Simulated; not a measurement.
## The AlP/InP superlattice along [001]: levels across the interface

How do the two sides of the AlP/InP superlattice along [001] line up? Spin–orbit coupling is left out of the bands throughout.

Method: DFT, LDA, plane-wave PAW, scalar-relativistic; PAW set soft_1.

### Step 1. Set-up

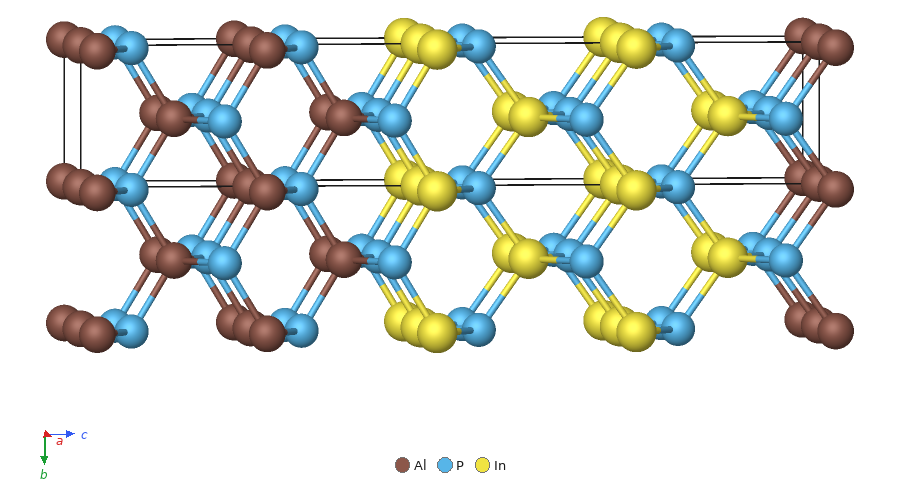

The cell as given, from the side, with the c axis across the page (aluminium brown, phosphorus blue, indium yellow). 2×2×1 cells are drawn. Some periodic images of atoms are drawn too.

The cell holds 16 atoms: 4 Al, 8 P and 4 In. Its edges and angles: a = 4.144 Å, b = 4.144 Å, c = 21.722 Å, α = 90.0°, β = 90.0°, γ = 90.0°. It derives from AlP and InP. How the cell was made: superlattice; lower half AlP; upper half InP; 8 atomic planes a side; in-plane lattice 5.861 Å as the cubic edge; in-plane lattice (Å): 5.861. The structure's axis is c.

### Step 2. Relaxing the atoms

Atoms near a foreign or missing neighbour move off the ideal sites, so they are relaxed first.

Contents of input.yaml:

```yaml
crystal:
  lattice:
    - [4.1443528445, 0.0, 0.0]
    - [0.0, 4.1443528445, 0.0]
    - [0.0, 0.0, 21.722]
  atoms:
    - { symbol: Al, position: [0.0, 0.0, 0.0] }
    - { symbol: P, position: [0.5, 0.0, 0.0575453457] }
    - { symbol: Al, position: [0.5, 0.5, 0.1150906915] }
    - { symbol: P, position: [0.0, 0.5, 0.1726360372] }
    - { symbol: Al, position: [0.0, 0.0, 0.2301813829] }
    - { symbol: P, position: [0.5, 0.0, 0.2877267287] }
    - { symbol: Al, position: [0.5, 0.5, 0.3452720744] }
    - { symbol: P, position: [0.0, 0.5, 0.4028174201] }
    - { symbol: In, position: [0.0, 0.0, 0.4603627659] }
    - { symbol: P, position: [0.5, 0.0, 0.5278174201] }
    - { symbol: In, position: [0.5, 0.5, 0.5952720744] }
    - { symbol: P, position: [0.0, 0.5, 0.6627267287] }
    - { symbol: In, position: [0.0, 0.0, 0.7301813829] }
    - { symbol: P, position: [0.5, 0.0, 0.7976360372] }
    - { symbol: In, position: [0.5, 0.5, 0.8650906915] }
    - { symbol: P, position: [0.0, 0.5, 0.9325453457] }
kpoints:
  mp_grid: { grid: [6, 6, 2] }
scf:
  occupations: { method: fermi_dirac, width: 0.02 }
  n_extra_bands: 16
hamiltonian:
  xc: lda
  pseudopotentials: { kind: paw, paw: { folder: soft_1 }, xc_functional: pbe }
output:
  forces: true
relax:
  f_tol: 0.03
  max_steps: 40
  cell: { fix: [a, b, angles] }
```

On the command line:

```console
$ dft run input.yaml --threads 4 --pin off --max-ram 11264MiB --backend cpu --events-out ev --progress --plain --runs-dir out
```

Numbers of over 12 decimals in the logs are rounded to 6 here.

What it wrote:

```text
scf.n_extra_bands = 16 over 52 filled bands (N_el = 104.0): the run solves 68 bands
Engine: dft, x86_64-unknown-linux-gnu
Pseudopotentials: kind: paw
Pseudopotential: Al, paw, valence charge 3, recommended cutoff 420 eV (normal), soft_1/Al.paw
Pseudopotential: P, paw, valence charge 5, recommended cutoff 420 eV (normal), soft_1/P.paw
Pseudopotential: In, paw, valence charge 13, recommended cutoff 420 eV (normal), soft_1/In.paw
Functional definition: SPW92
  exchange = slater_x
  correlation = pw_c
Crystal: 16 atoms, lattice volume = 373.090 Å³
Basis set: ecut = 420 eV, 7249 PW (Γ)
Bands: 68, of which v1, the nominal top of the filled ones, is band 52 counted from 1 (51 counted from 0)
Symmetry: 4 space group operations
Space group: Pmm2 (ITA 25), of the structure as read, at distance tolerance 7.2e-5 Å
k-points: 32 of 72
Non-local potential: Al, projectors of the file, l = 0: 2, l = 1: 2, l = 2: 1
Non-local potential: P, projectors of the file, l = 0: 2, l = 1: 2, l = 2: 1
Non-local potential: In, projectors of the file, l = 0: 2, l = 1: 2, l = 2: 2, l = 3: 1
PAW form: soft (Blöchl's): semilocal exchange-correlation on the pseudo side does not see the compensation charge
PAW frozen core: Al, regenerated for the run's functional, and the local potential with it (the file was generated under x = pbe(κ = 0.804, μ = 0.219515), c = pbe(β = 0.066725))
PAW frozen core: P, regenerated for the run's functional, and the local potential with it (the file was generated under x = pbe(κ = 0.804, μ = 0.219515), c = pbe(β = 0.066725))
PAW frozen core: In, regenerated for the run's functional, and the local potential with it (the file was generated under x = pbe(κ = 0.804, μ = 0.219515), c = pbe(β = 0.066725))
PAW one-centre angular grid: Al, 110 points (default); XC on 64 Gauss nodes
PAW one-centre angular grid: P, 110 points (default); XC on 64 Gauss nodes
PAW one-centre angular grid: In, 590 points (default); XC on 64 Gauss nodes
Initial density: superposition of atomic densities (chi_scale 0.1, normalization cell, long waves kept (reshape's long-wave potential 0.49 eV rms))
Initial wavefunctions: pseudopotential atomic-orbital guess
Functional: x = slater, c = lda
SCF iter   1: F=—  HF=-29696.039404 eV  |F-HF|=—  |Δ(HF+E_count)|=         —  Δρ=3.68e-2  dr2=8.17e0  ethr=3.10e-3  ⟨swp⟩=9.8  Hψ=11570  notcnv=0  defer=22
preconditioner: auto → Resta (q_TF=auto, 2.205 Å⁻¹)  ε∞=3.8  [insulator: Δε(μ)=1.262 eV  Ē_g=11.729 eV  σ=0.020 eV  W_gap=1.00  n_scr=70 (ndim 8)  ℏωp=19.6 eV  f_vac=0.000  D(μ)=0.00/eV (n_scr^D=0)  ε∞_Penn≈3.8]
SCF iter   2: F=—  HF=-29694.167147 eV  |F-HF|=—  |Δ(HF+E_count)|=    1.87e0  Δρ=2.02e-2  dr2=2.11e0  ethr=3.10e-3  ⟨swp⟩=2.4  Hψ=3461  notcnv=0  defer=274
SCF iter   3: F=—  HF=-29693.584909 eV  |F-HF|=—  |Δ(HF+E_count)|=   5.82e-1  Δρ=2.60e-3  dr2=3.28e-2  ethr=2.03e-3  ⟨swp⟩=3.1  Hψ=3138  notcnv=0  defer=274
SCF iter   4: F=—  HF=-29693.584881 eV  |F-HF|=—  |Δ(HF+E_count)|=   2.78e-5  Δρ=8.01e-4  dr2=2.96e-3  ethr=3.15e-5  ⟨swp⟩=3.2  Hψ=4617  notcnv=0  defer=269
SCF iter   5: F=—  HF=-29693.584845 eV  |F-HF|=—  |Δ(HF+E_count)|=   3.56e-5  Δρ=2.48e-4  dr2=2.45e-4  ethr=2.85e-6  ⟨swp⟩=2.0  Hψ=3584  notcnv=0  defer=269
SCF iter   6: F=—  HF=-29693.584930 eV  |F-HF|=—  |Δ(HF+E_count)|=   8.48e-5  Δρ=3.43e-5  dr2=5.82e-6  ethr=2.35e-7  ⟨swp⟩=3.0  Hψ=3678  notcnv=0  defer=269
SCF iter   7: F=—  HF=-29693.585044 eV  |F-HF|=—  |Δ(HF+E_count)|=   1.14e-4  Δρ=6.91e-6  dr2=5.51e-7  ethr=5.59e-9  ⟨swp⟩=2.1  Hψ=3566  notcnv=0  defer=269
SCF iter   8: F=-29693.585044 eV  HF=-29693.585044 eV  |F-HF|=2.09e-8  |Δ(HF+E_count)|=   3.86e-8  Δρ=2.27e-6  dr2=3.27e-8  ethr=9.62e-11  ⟨swp⟩=5.8  Hψ=7936  notcnv=0
SCF 1 converged in 8 iterations: F = -29693.585044 eV  dr2 = 3.27e-8
  greatest PAW one-centre occupation: 0.982 electrons in one spin orbital (limit 2), on the In atom at site 14 (counted from 0), in its partial waves of l = 2
relax step   1: F+E_penalty+E_count = -29693.58504429 eV  Δ(F+E_penalty+E_count) = +0.000e0 eV  max|allowed force component| = 1.414e0 eV/Å  Δτ_max = 0.0000 Å  P = -3.236 GPa  Ω = 373.090 Å³  fix = [a, b, alpha, beta, gamma]  reactions: a -4.652, b -3.951 GPa  (8 SCF iters, dr2 threshold 1.00e-7 eV, accepted)
Crystal: 16 atoms, lattice volume = 367.294 Å³
Basis set: ecut = 420 eV, 7135 PW (Γ)
Initial density: handed on by an earlier stage of this run
Initial wavefunctions: those handed on with the density
iter 1 solved again at ethr=3.12e-4 eV; its pass at ethr=3.10e-3 eV (dr2=3.24e-1 eV) is discarded
SCF iter   1: F=—  HF=-29693.967868 eV  |F-HF|=—  |Δ(HF+E_count)|=         —  Δρ=9.58e-3  dr2=3.35e-1  ethr=3.12e-4  ⟨swp⟩=3.8  Hψ=12952  notcnv=0  defer=3
preconditioner: auto → Resta (q_TF=auto, 2.211 Å⁻¹)  ε∞=3.9  [insulator: Δε(μ)=0.759 eV  Ē_g=11.623 eV  σ=0.020 eV  W_gap=1.00  n_scr=70 (ndim 8)  ℏωp=19.8 eV  f_vac=0.000  D(μ)=0.00/eV (n_scr^D=0)  ε∞_Penn≈3.9]
SCF iter   2: F=—  HF=-29693.910863 eV  |F-HF|=—  |Δ(HF+E_count)|=   5.70e-2  Δρ=5.01e-3  dr2=7.76e-2  ethr=3.12e-4  ⟨swp⟩=3.8  Hψ=2858  notcnv=0  defer=6
SCF iter   3: F=—  HF=-29693.895290 eV  |F-HF|=—  |Δ(HF+E_count)|=   1.56e-2  Δρ=7.00e-4  dr2=2.79e-3  ethr=7.46e-5  ⟨swp⟩=4.4  Hψ=3900  notcnv=0  defer=21
SCF iter   4: F=—  HF=-29693.895118 eV  |F-HF|=—  |Δ(HF+E_count)|=   1.73e-4  Δρ=1.37e-4  dr2=1.85e-4  ethr=2.68e-6  ⟨swp⟩=2.8  Hψ=3415  notcnv=0  defer=26
SCF iter   5: F=—  HF=-29693.895188 eV  |F-HF|=—  |Δ(HF+E_count)|=   7.00e-5  Δρ=4.81e-5  dr2=9.20e-6  ethr=1.78e-7  ⟨swp⟩=2.1  Hψ=3795  notcnv=0  defer=26
SCF iter   6: F=-29693.895188 eV  HF=-29693.895188 eV  |F-HF|=6.29e-7  |Δ(HF+E_count)|=   6.14e-7  Δρ=1.44e-5  dr2=9.06e-7  ethr=1.54e-9  ⟨swp⟩=6.2  Hψ=8470  notcnv=0
SCF 2 converged in 6 iterations: F = -29693.895188 eV  dr2 = 9.06e-7
  greatest PAW one-centre occupation: 0.982 electrons in one spin orbital (limit 2), on the In atom at site 8 (counted from 0), in its partial waves of l = 2
relax step   2: F+E_penalty+E_count = -29693.89518765 eV  Δ(F+E_penalty+E_count) = -3.101e-1 eV  max|allowed force component| = 3.965e-1 eV/Å  Δτ_max = 0.1627 Å  P = -2.543 GPa  Ω = 367.294 Å³  energy of the carried Pulay correction = +5.551e-4 eV  fix = [a, b, alpha, beta, gamma]  reactions: a -3.955, b -3.780 GPa  (6 SCF iters, dr2 threshold 1.60e-6 eV, accepted)
Crystal: 16 atoms, lattice volume = 367.604 Å³
Basis set: ecut = 420 eV, 7143 PW (Γ)
iter 1 solved again at ethr=1.04e-5 eV; its pass at ethr=3.10e-3 eV (dr2=1.08e-2 eV) is discarded
[...]
SCF iter   5: F=-29693.912637 eV  HF=-29693.912637 eV  |F-HF|=1.73e-9  |Δ(HF+E_count)|=   1.08e-6  Δρ=9.13e-6  dr2=3.33e-7  ethr=7.72e-9  ⟨swp⟩=2.6  Hψ=3757  notcnv=0
SCF iter   6: F=-29693.912637 eV  HF=-29693.912637 eV  |F-HF|=1.71e-8  |Δ(HF+E_count)|=   5.06e-8  Δρ=2.35e-6  dr2=2.55e-8  ethr=3.20e-10  ⟨swp⟩=2.8  Hψ=7874  notcnv=0
SCF 3 converged in 6 iterations: F = -29693.912637 eV  dr2 = 2.55e-8
  greatest PAW one-centre occupation: 0.982 electrons in one spin orbital (limit 2), on the In atom at site 12 (counted from 0), in its partial waves of l = 2
relax step   3: F+E_penalty+E_count = -29693.91263659 eV  Δ(F+E_penalty+E_count) = -1.745e-2 eV  max|allowed force component| = 2.912e-2 eV/Å  Δτ_max = 0.0576 Å  P = -2.610 GPa  Ω = 367.604 Å³  energy of the carried Pulay correction = +5.252e-4 eV  fix = [a, b, alpha, beta, gamma]  reactions: a -3.940, b -3.920 GPa  (6 SCF iters, dr2 threshold 1.60e-6 eV, accepted)
Initial wavefunctions: pseudopotential atomic-orbital guess (no wavefunctions were taken with the density)
iter 1 solved again at ethr=1.35e-6 eV; its pass at ethr=3.10e-3 eV (dr2=1.40e-3 eV) is discarded
SCF iter   1: F=—  HF=-29693.911988 eV  |F-HF|=—  |Δ(HF+E_count)|=         —  Δρ=1.28e-5  dr2=1.15e-7  ethr=1.35e-6  ⟨swp⟩=4.2  Hψ=17719  notcnv=0
eigensolver tolerance schedule: the retry pair's looser diagonalisation over-reported the residual by 12211.52 of it (diagonalisation noise at an unbounded share of the residual, at the tolerance the schedule requests for it); recorded, not acted on — ethr = c·dr2/N_el stays at c = 1.0e-1
preconditioner: auto → Resta (q_TF=auto, 2.211 Å⁻¹)  ε∞=3.9  [insulator: Δε(μ)=0.793 eV  Ē_g=11.642 eV  σ=0.020 eV  W_gap=1.00  n_scr=70 (ndim 8)  ℏωp=19.8 eV  f_vac=0.000  D(μ)=0.00/eV (n_scr^D=0)  ε∞_Penn≈3.9]
SCF iter   2: F=—  HF=-29693.912170 eV  |F-HF|=—  |Δ(HF+E_count)|=   1.82e-4  Δρ=6.24e-6  dr2=2.96e-8  ethr=1.10e-10  ⟨swp⟩=4.2  Hψ=6046  notcnv=0
SCF iter   3: F=—  HF=-29693.912170 eV  |F-HF|=—  |Δ(HF+E_count)|=   2.21e-8  Δρ=1.65e-6  dr2=2.53e-9  ethr=2.84e-11  ⟨swp⟩=2.3  Hψ=3164  notcnv=0
iter 4 did not close the SCF: its close was put off for the readings that it lacked (scf_convergence_deferred on its scf_iter line)
SCF iter   4: F=-29693.912170 eV  HF=-29693.912170 eV  |F-HF|=0.00e0  |Δ(HF+E_count)|=   1.44e-9  Δρ=1.74e-7  dr2=1.38e-10  ethr=2.43e-12  ⟨swp⟩=2.1  Hψ=3181  notcnv=0
iter 5 did not close the SCF: its close was put off for the readings that it lacked (scf_convergence_deferred on its scf_iter line)
SCF iter   5: F=-29693.912170 eV  HF=-29693.912170 eV  |F-HF|=1.82e-11  |Δ(HF+E_count)|=  7.28e-12  Δρ=5.95e-8  dr2=1.91e-11  ethr=1.00e-12  ⟨swp⟩=1.2  Hψ=2202  notcnv=0
iter 6 did not close the SCF: its close was put off for the readings that it lacked (scf_convergence_deferred on its scf_iter line)
SCF iter   6: F=-29693.912170 eV  HF=-29693.912170 eV  |F-HF|=1.09e-11  |Δ(HF+E_count)|=  3.64e-12  Δρ=1.24e-8  dr2=7.84e-13  ethr=1.00e-12  ⟨swp⟩=1.1  Hψ=2199  notcnv=0
iter 7 did not close the SCF: its close was put off for the readings that it lacked (scf_convergence_deferred on its scf_iter line)
SCF iter   7: F=-29693.912170 eV  HF=-29693.912170 eV  |F-HF|=7.28e-12  |Δ(HF+E_count)|=  3.64e-12  Δρ=4.66e-9  dr2=9.74e-14  ethr=1.00e-12  ⟨swp⟩=1.2  Hψ=2204  notcnv=0
SCF iter   8: F=-29693.912170 eV  HF=-29693.912170 eV  |F-HF|=7.28e-12  |Δ(HF+E_count)|=  7.28e-12  Δρ=1.66e-9  dr2=1.15e-14  ethr=1.00e-12  ⟨swp⟩=2.2  Hψ=5434  notcnv=0
SCF 4 converged in 8 iterations: F = -29693.912170 eV  dr2 = 1.15e-14
relax step   4: F+E_penalty+E_count = -29693.91217005 eV  Δ(F+E_penalty+E_count) = +4.665e-4 eV  max|allowed force component| = 2.914e-2 eV/Å  Δτ_max = 0.0000 Å  P = -2.611 GPa  Ω = 367.604 Å³  fix = [a, b, alpha, beta, gamma]  reactions: a -3.941, b -3.921 GPa  stress off target by 2.78e-2 GPa on what of the cell is left free  SCF on the basis re-selected at this cell (its energy is not comparable with the rows above)  (8 SCF iters)
basis re-selected at this cell: Δ(F+E_penalty+E_count) = +4.665e-4 eV, ΔP = -0.002 GPa vs the last step (what re-selecting the basis moved, of the pressure what is left beyond the Pulay correction that the steps carried, after the strain that the cell walked since its last selection, with what the two solves' SCF thresholds leave and, on support functions, any second-order correction that the steps lacked; it is no measure of the basis error at this ecutwfc). The dense FFT grid was sized anew with the basis: this SCF ran on 30×30×144 points, the steps before it on 30×30×150, so part of this shift can come from that change (see relax.cell in the input reference). [rest of the remark cut]
SCF converged after 8 iterations
Free energy (F): -29693.912170 eV
Harris-Foulkes:  -29693.912170 eV  (|F-HF|=7.28e-12)
Internal energy: -29693.912170 eV  (E = F + TS)
E sigma→0 (E₀):  -29693.912170 eV
Fermi energy:    6.398649 eV
--- Per-component energies (eV) ---
  E_band       = -239.196555
  E_kinetic    = 1518.038591
  E_local      = -10663.037363  (includes V_loc(G=0)·N_el)
  E_nonlocal   = 1631.845443
  E_hartree    = 4720.366586
  E_xc         = -1292.579101
  E_vxc        = -967.220694  (∫ρ·V_xc dr)
  E_paw        = -22294.513861  (= ΣΔE_a)
  E_vpaw       = -1199.556025  (= ΣTr[D̂ρ^β])
  E_aug_tail   = 0.000318  (compensation charges beyond the density's cutoff)
  E_ewald      = -3316.332601
  E_core_change = 2.299818  (= ΣΔE_core)
  E_smearing   = -0.000000  (= −TS)
  E_closure    = -0.000000  (closes the sum)
  Σ components = -29693.912170   (vs F -29693.912170, Δ=0.00e0)
--- Forces (eV/Å), atoms counted from 1 ---
  atom   1  Al     0.00000000     0.00000000    -0.01660165
  atom   2  P      0.00000000     0.00000000     0.00013403
  atom   3  Al     0.00000000     0.00000000     0.01356002
  atom   4  P      0.00000000     0.00000000    -0.00540542
  atom   5  Al     0.00000000     0.00000000     0.00970600
  atom   6  P      0.00000000     0.00000000    -0.00584801
  atom   7  Al     0.00000000     0.00000000     0.00792014
  atom   8  P      0.00000000     0.00000000     0.00181531
  atom   9  In     0.00000000     0.00000000     0.00863978
  atom  10  P      0.00000000     0.00000000    -0.02913706
  atom  11  In     0.00000000     0.00000000     0.01173190
  atom  12  P      0.00000000     0.00000000    -0.00299956
  atom  13  In     0.00000000     0.00000000     0.00014329
  atom  14  P      0.00000000     0.00000000     0.00778606
  atom  15  In     0.00000000     0.00000000    -0.00933239
  atom  16  P      0.00000000     0.00000000     0.00789143
  max |Σ_I F_I| component: 3.87e-6 eV/Å
--- Stress (GPa, compression-positive) ---
       -3.941052       0.000000       0.000000
        0.000000      -3.920705       0.000000
        0.000000       0.000000       0.027793
  P = ⅓ Tr σ = -2.6113 GPa (-26.113 kbar)
--- Relaxed structure (3 steps of the walk, 3 accepted, 1 SCFs on fresh bases) ---
  F+E_penalty+E_count = -29693.91217005 eV   max|allowed force component| = 2.914e-2 eV/Å   (the final SCF, on the basis selected at the relaxed cell)
  cell:  # Å, volume = 367.6038 Å³
    - [4.1443528445, 0.0, 0.0]
    - [0.0, 4.1443528445, 0.0]
    - [0.0, 0.0, 21.402598]
  atoms:
    - { symbol: Al, position: [0.0, 0.0, -0.00484188] }
    - { symbol: P, position: [0.5, 0.0, 0.052519] }
    - { symbol: Al, position: [0.5, 0.5, 0.109982] }
    - { symbol: P, position: [0.0, 0.5, 0.167585] }
    - { symbol: Al, position: [0.0, 0.0, 0.225128] }
    - { symbol: P, position: [0.5, 0.0, 0.282741] }
    - { symbol: Al, position: [0.5, 0.5, 0.340185] }
    - { symbol: P, position: [0.0, 0.5, 0.396827] }
    - { symbol: In, position: [0.0, 0.0, 0.465074] }
    - { symbol: P, position: [0.5, 0.0, 0.532775] }
    - { symbol: In, position: [0.5, 0.5, 0.600201] }
    - { symbol: P, position: [0.0, 0.5, 0.667755] }
    - { symbol: In, position: [0.0, 0.0, 0.735270] }
    - { symbol: P, position: [0.5, 0.0, 0.802783] }
    - { symbol: In, position: [0.5, 0.5, 0.870380] }
    - { symbol: P, position: [0.0, 0.5, 0.938540] }
```

Run time: 53 s. Hardware: 4 threads of Intel Xeon Platinum 8259CL at 2.50GHz (Skylake/Cascade Lake), shared host; peak memory 1.1 GiB; 3.5 min of CPU time.

The steps of the relaxation:

```csv
step,energy less that of the first step (eV),largest force component (eV/Å),pressure (GPa),volume (Å³)
1,0.0000,1.4140,-3.24,373.09
2,-0.3101,0.3965,-2.54,367.29
3,-0.3276,0.0291,-2.61,367.60
4*,-0.3271,0.0291,-2.61,367.60
```

Relaxation steps marked * repeat the geometry before them on a plane-wave basis chosen anew for their cell, so energy and pressure can jump there.

Forces are held to the 4 operations that the run works with; a distortion that breaks them can't arise in this run.

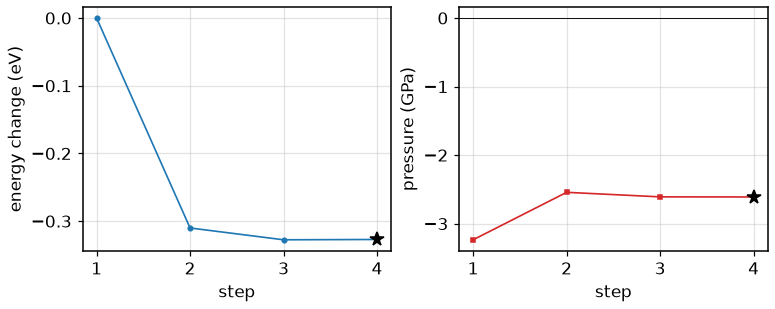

Energy and pressure along the relaxation. Stars mark steps on a basis chosen anew.

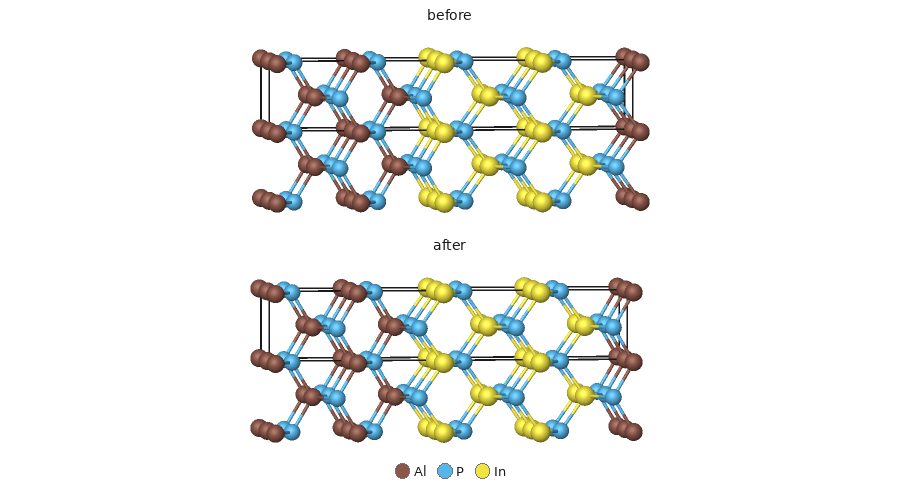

Before and after, at one scale.

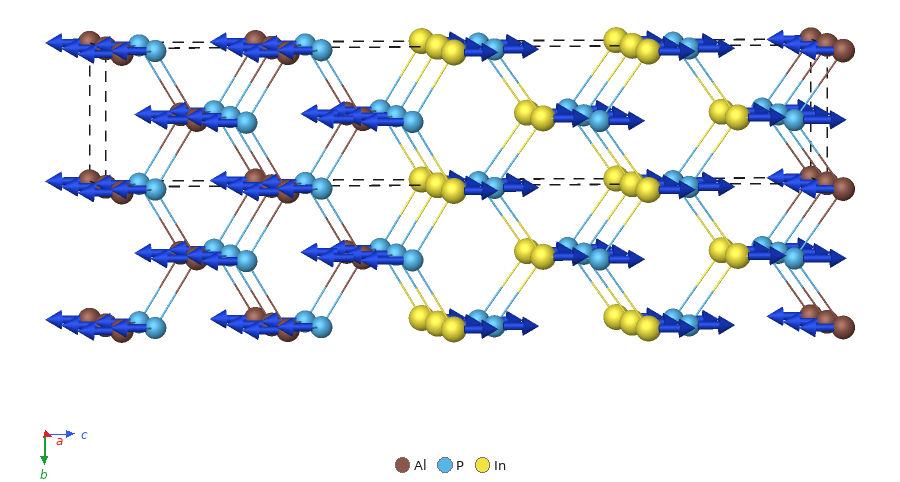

Displacements in the relaxation, exaggerated, measured against the changing cell; the longest in the cell stands for 0.13 Å. 2×2×1 cells are drawn. Some periodic images of atoms are drawn too.

```csv
cell as run,before,after,change
a (Å),4.144,4.144,+0.0 %
b (Å),4.144,4.144,+0.0 %
c (Å),21.722,21.403,-1.5 %
volume (Å³/atom),23.32,22.98,-1.5 %
```

The atoms that moved most (Å, as changes of fractional coordinates times the final cell):

```csv
atom,dx,dy,dz,length
P16,0.000,0.000,0.128,0.128
P8,0.000,0.000,-0.128,0.128
In15,0.000,0.000,0.113,0.113
P14,0.000,0.000,0.110,0.110
Al3,0.000,0.000,-0.109,0.109
In13,0.000,0.000,0.109,0.109
Al7,0.000,0.000,-0.109,0.109
Al5,0.000,0.000,-0.108,0.108
```

Numbers from this step:

* free energy: -29693.9122 eV
* Fermi energy: 6.399 eV
* gap by band count: 0.7929 eV
* symmetry operations: 4
* pressure: -2.611 GPa

The relaxation ends with a largest force component of 0.029 eV/Å.

(Part 1 of 3 ends here.)

[Logs are printed without paths, hosts, clocks, repeated set-up lines and the standing remarks that a program may print on its own settings, such as how far it seeks lower states.]

[Hosts, paths, dates, database ids (printed as entryN), source tags and the programs' standing remarks are cut or masked in the printed files.]

[Maps of the electrostatic potential energy from the program leave out the sawtooth potential of an applied field or a dipole correction, so their vacuum need not be flat; work functions include it.]
